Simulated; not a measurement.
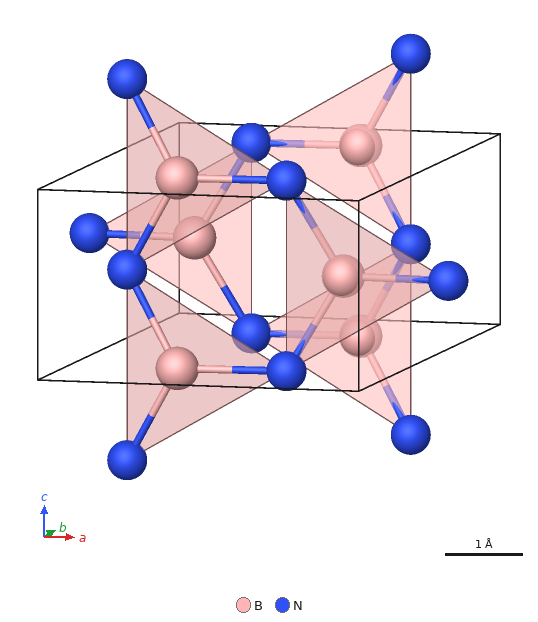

**Figure 1.** The structure (polyhedral view of the cell of the calculation, set on other vectors, seen slightly off an axis; polyhedra are completed across the faces of the cell).

BN: single-point calculation

System: BN (8 atoms in the cell).
Method: DFT PBEsol, scalar-relativistic, plane waves, PAW, PAW set soft_1, no spin polarisation.

The structure derives from an entry of the Crystallography Open Database. Figures and captions count atoms from 1; the log counts them from 0 in places.

The input:
```yaml
crystal:
  lattice:
    - [2.5037762076, 0.0, 0.0]
    - [0.0, 4.3366676023, 0.0]
    - [0.0, 0.0, 7.0340970058]
  atoms:
    - { symbol: B, position: [0.0, 0.3333333333, 0.2305234418] }
    - { symbol: B, position: [0.5, 0.8333333333, 0.2694765582] }
    - { symbol: B, position: [0.5, 0.1666666667, 0.7305234418] }
    - { symbol: B, position: [1.0, 0.6666666667, 0.7694765582] }
    - { symbol: "N", position: [0.0, 0.3333333333, 0.7546958407] }
    - { symbol: "N", position: [0.5, 0.8333333333, 0.7453041593] }
    - { symbol: "N", position: [0.5, 0.1666666667, 0.2546958407] }
    - { symbol: "N", position: [1.0, 0.6666666667, 0.2453041593] }
basis:
  ecutwfc: 520.0
kpoints:
  mp_grid: { grid: [10, 6, 4] }
hamiltonian:
  xc: pbesol
  pseudopotentials: { kind: paw, paw: { folder: soft_1 } }
scf:
  occupations: { method: gaussian, width: 0.05 }
output:
  forces: true
  stress: true
  eigenvalues: true
  write_density: true
  write_potential: true
  elf: true
  volumetric_format: npy
```

Hardware: 2 threads of Arm Neoverse N1, 98 GiB of memory available, shared host.

Launch command:
```bash
dft run input.yaml --threads 2 --pin off --max-ram 4096MiB --backend cpu --events-out ev --progress --plain --runs-dir out
```

The program's output:
```
Warning: [file] the record states the generating functional pbe (its physics header spells it `PBE`), which answers neither for hamiltonian.xc's functional nor for the pbesol family's — results may be inconsistent (PPs are generated against a specific XC)
Warning: [file] the record states the generating functional pbe (its physics header spells it `PBE`), which answers neither for hamiltonian.xc's functional nor for the pbesol family's — results may be inconsistent (PPs are generated against a specific XC)
Engine: dft, aarch64-unknown-linux-gnu
Pseudopotentials: kind: paw
Pseudopotential: B, paw, valence charge 3, recommended cutoff 420 eV (normal), [file]
Pseudopotential: N, paw, valence charge 5, recommended cutoff 420 eV (normal), [file]
Functional definition: PBEsol
  exchange = pbesol_x
  correlation = pbesol_c
Crystal: 8 atoms, lattice volume = 76.377 Å³
Basis set: ecut = 520 eV, 2047 PW (Γ), exchange–correlation on 40×72×108 points (8 copies of the dense FFT grid, shifted against one another)
Bands: 24, of which v1, the nominal top of the filled ones, is band 16 counted from 1 (15 counted from 0)
Symmetry: 8 space group operations
Space group: Pnnm (ITA 58), of the structure as read, at distance tolerance 4.2e-5 Å
k-points: 72 of 240
Non-local potential: B, projectors of the file, l = 0: 2, l = 1: 2, l = 2: 1
Non-local potential: N, projectors of the file, l = 0: 2, l = 1: 2, l = 2: 1
PAW form: soft (Blöchl's): semilocal exchange-correlation on the pseudo side does not see the compensation charge
PAW frozen core: B, regenerated for the run's functional, and the local potential with it (the file was generated under x = pbe(κ = 0.804, μ = 0.2195149727645171), c = pbe(β = 0.06672455060314922))
PAW frozen core: N, regenerated for the run's functional, and the local potential with it (the file was generated under x = pbe(κ = 0.804, μ = 0.2195149727645171), c = pbe(β = 0.06672455060314922))
PAW one-centre angular grid: B, 110 points (default); XC on 64 Gauss nodes
PAW one-centre angular grid: N, 110 points (default); XC on 64 Gauss nodes
Initial density: superposition of atomic densities (chi_scale 0.1, normalization cell, long waves kept (reshape's long-wave potential 0.01 eV rms))
Initial wavefunctions: pseudopotential atomic-orbital guess
Functional: x = pbesol(κ = 0.804, μ = 0.12345679012345678), c = pbesol(β = 0.046)
SCF iter   1: F=—  HF=-2139.678858 eV  |F-HF|=—  |Δ(HF+E_count)|=         —  Δρ=1.36e-1  dr2=1.44e1  ethr=3.10e-3  ⟨swp⟩=6.4  Hψ=8788  notcnv=0  defer=5
preconditioner: auto → none  [insulator: Δε(μ)=4.808 eV  Ē_g=16.631 eV  σ=0.050 eV  W_gap=1.00  n_scr=14 (ndim 8)  ℏωp=24.0 eV  f_vac=0.000  D(μ)=0.00/eV (n_scr^D=0)  ε∞_Penn≈3.1]
SCF iter   2: F=—  HF=-2135.099685 eV  |F-HF|=—  |Δ(HF+E_count)|=    4.58e0  Δρ=6.82e-2  dr2=1.95e0  ethr=3.10e-3  ⟨swp⟩=3.9  Hψ=4807  notcnv=0  defer=247
SCF iter   3: F=—  HF=-2134.592993 eV  |F-HF|=—  |Δ(HF+E_count)|=   5.07e-1  Δρ=2.45e-2  dr2=2.23e-1  ethr=3.10e-3  ⟨swp⟩=2.0  Hψ=3303  notcnv=0  defer=250
SCF iter   4: F=—  HF=-2134.546575 eV  |F-HF|=—  |Δ(HF+E_count)|=   4.64e-2  Δρ=2.68e-3  dr2=2.27e-3  ethr=6.97e-4  ⟨swp⟩=3.0  Hψ=3154  notcnv=0  defer=250
SCF iter   5: F=—  HF=-2134.547352 eV  |F-HF|=—  |Δ(HF+E_count)|=   7.77e-4  Δρ=2.45e-4  dr2=2.11e-5  ethr=7.09e-6  ⟨swp⟩=2.1  Hψ=2501  notcnv=0  defer=250
SCF iter   6: F=—  HF=-2134.547353 eV  |F-HF|=—  |Δ(HF+E_count)|=   1.00e-6  Δρ=3.13e-5  dr2=3.86e-7  ethr=6.59e-8  ⟨swp⟩=2.8  Hψ=2803  notcnv=0  defer=250
SCF iter   7: F=-2134.547353 eV  HF=-2134.547353 eV  |F-HF|=2.91e-9  |Δ(HF+E_count)|=   4.77e-7  Δρ=5.14e-6  dr2=1.28e-8  ethr=3.13e-10  ⟨swp⟩=15.9  Hψ=14522  notcnv=0
SCF 1 converged in 7 iterations: F = -2134.547353 eV  dr2 = 1.28e-8
  greatest PAW one-centre occupation: 0.796 electrons in one spin orbital (limit 2), on the N atom at site 7 (counted from 0), in its partial waves of l = 0
SCF converged after 7 iterations
Free energy (F): -2134.547353 eV
Harris-Foulkes:  -2134.547353 eV  (|F-HF|=2.91e-9)
Internal energy: -2134.547353 eV  (E = F + TS)
E sigma→0 (E₀):  -2134.547353 eV
Fermi energy:    5.682042 eV
--- Per-component energies (eV) ---
  E_band       = -94.100641
  E_kinetic    = 720.401326
  E_local      = -1418.849635  (includes V_loc(G=0)·N_el)
  E_nonlocal   = 173.222971
  E_hartree    = 488.123494
  E_xc         = -363.198498
  E_vxc        = -449.926420  (∫ρ·V_xc dr)
  E_paw        = -796.224496  (= ΣΔE_a)
  E_vpaw       = -95.194580  (= ΣTr[D̂ρ^β])
  E_aug_tail   = -0.000121  (compensation charges beyond the density's cutoff)
  E_ewald      = -938.193632
  E_core_change = 0.171239  (= ΣΔE_core)
  E_smearing   = -0.000000  (= −TS)
  E_closure    = -0.000000  (closes the sum)
  Σ components = -2134.547353   (vs F -2134.547353, Δ=0.00e0)
--- Forces (eV/Å), atoms counted from 1 ---
  atom   1  B      0.00000000    -0.21437885     2.07303779
  atom   2  B      0.00000000    -0.21437885    -2.07303779
  atom   3  B      0.00000000     0.21437885     2.07303779
  atom   4  B      0.00000000     0.21437885    -2.07303779
  atom   5  N      0.00000000    -0.20226402    -0.67409306
  atom   6  N      0.00000000    -0.20226402     0.67409306
  atom   7  N      0.00000000     0.20226402    -0.67409306
  atom   8  N      0.00000000     0.20226402     0.67409306
  max |Σ_I F_I| component: 1.11e-16 eV/Å
--- Stress (GPa, compression-positive) ---
       -1.859585       0.000000       0.000000
        0.000000      -1.955766       0.000000
        0.000000       0.000000      -3.029016
  P = ⅓ Tr σ = -2.2815 GPa (-22.815 kbar)
--- Band table (eV; the first three rows and the last of 72) ---
  k-point 0: bands = ["-13.5589", "-13.3591", "-10.3312", "-10.2870", "-4.8048", "-4.7352", "-1.9315", "-0.2353", "0.1609", "0.2021", "2.2298", "2.4154", "2.9967", "3.0188", "3.3861", "3.9557", "7.1562", "9.2663", "9.9378", "13.2472", "13.3008", "14.0966", "15.4579", "15.5718"]
  k-point 1: bands = ["-13.5308", "-13.3895", "-10.3247", "-10.2934", "-4.7952", "-4.7462", "-1.7264", "-0.5429", "0.1669", "0.1961", "2.2751", "2.4041", "3.0000", "3.0156", "3.4522", "3.8603", "7.5134", "8.9498", "10.2591", "12.6149", "13.5452", "14.0833", "15.4744", "15.5550"]
  k-point 2: bands = ["-13.4613", "-13.4613", "-10.3090", "-10.3090", "-4.7713", "-4.7713", "-1.1828", "-1.1828", "0.1814", "0.1814", "2.3567", "2.3567", "3.0078", "3.0078", "3.6410", "3.6410", "8.2497", "8.2497", "11.2823", "11.2823", "13.9323", "13.9323", "15.5146", "15.5146"]
  k-point 71: bands = ["-10.3121", "-10.3121", "-10.3003", "-10.3003", "-4.7351", "-4.7351", "-4.7036", "-4.7036", "0.0038", "0.0038", "0.0149", "0.0149", "3.1530", "3.1530", "3.3643", "3.3643", "8.5846", "8.5846", "8.6286", "8.6286", "13.9253", "13.9253", "13.9789", "13.9789"]
```

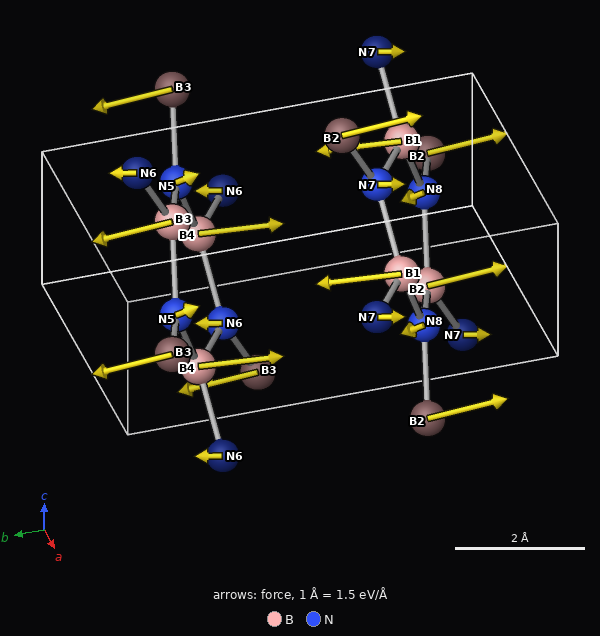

**Figure 2.** Forces on the atoms as yellow arrows (ball-and-stick view of the cell of the calculation, set on other vectors, seen at an oblique angle; neighbours outside the cell are drawn fainter; atoms are numbered from 1 in the order of the input). The largest act on all 4 B atoms (2.08 eV/Å); all 4 N atoms (0.70 eV/Å). The geometry is not a stationary point of this energy.

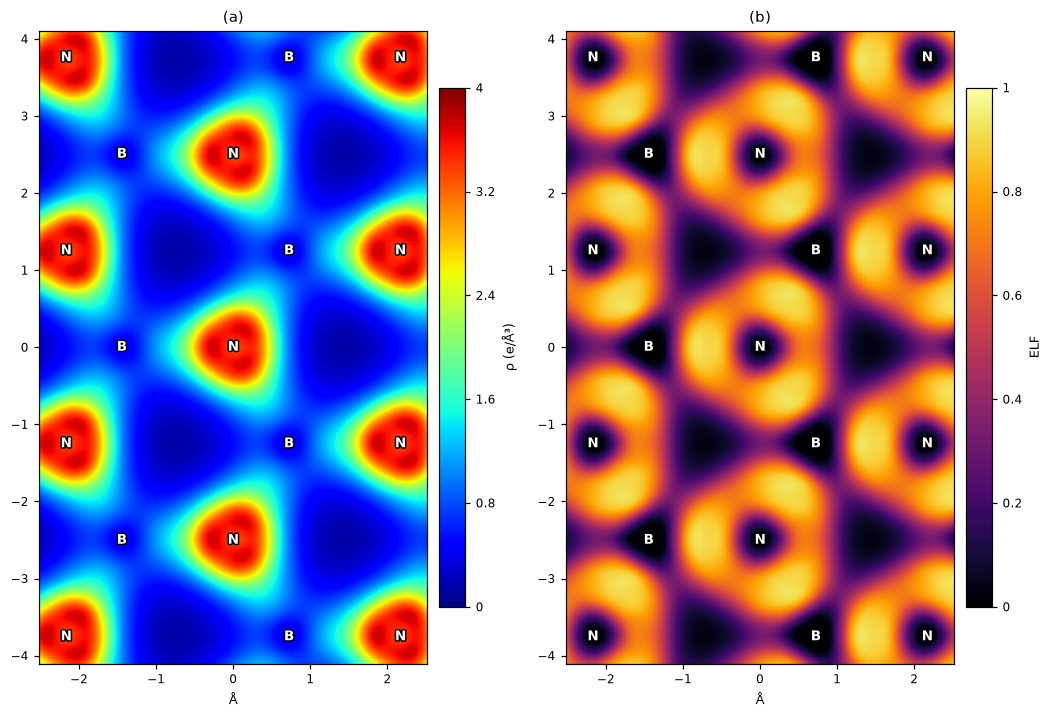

**Figure 3.** (a) valence electron density; (b) electron localisation function on the (010) plane of the conventional cell. Atoms in the plane: B and N. Away from the nuclei the density in this plane falls to 0.14 e/Å³ at its lowest. The fields are those of the smooth PAW valence density.

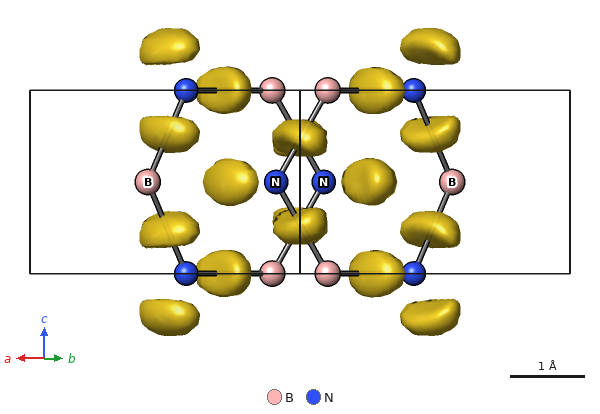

**Figure 4.** Isosurface of the ELF at 0.85 (yellow), seen along [110]. Core shells and regions of very low density are left out. Sticks mark near contacts. The outline is the cell set on symmetry axes. Profiles from the grid: B–N (1.45 Å): the ELF peaks at about 0.95 between the atoms (a polar covalent bond).

Summary:

```csv
quantity,value
outcome,converged
space group (tolerance 0.01 Å),Pnnm (58)
electrons treated,32
free energy,−2134.5474 eV
Fermi energy,5.682 eV
gap on the k-point mesh,2.95 eV
pressure,−2.28 GPa
largest force (length of the vector),2.084 eV/Å
wall time,14 s (CPU time 26 s)
peak memory,0.42 GiB
```

The program warns: the PAW datasets were made with another functional.
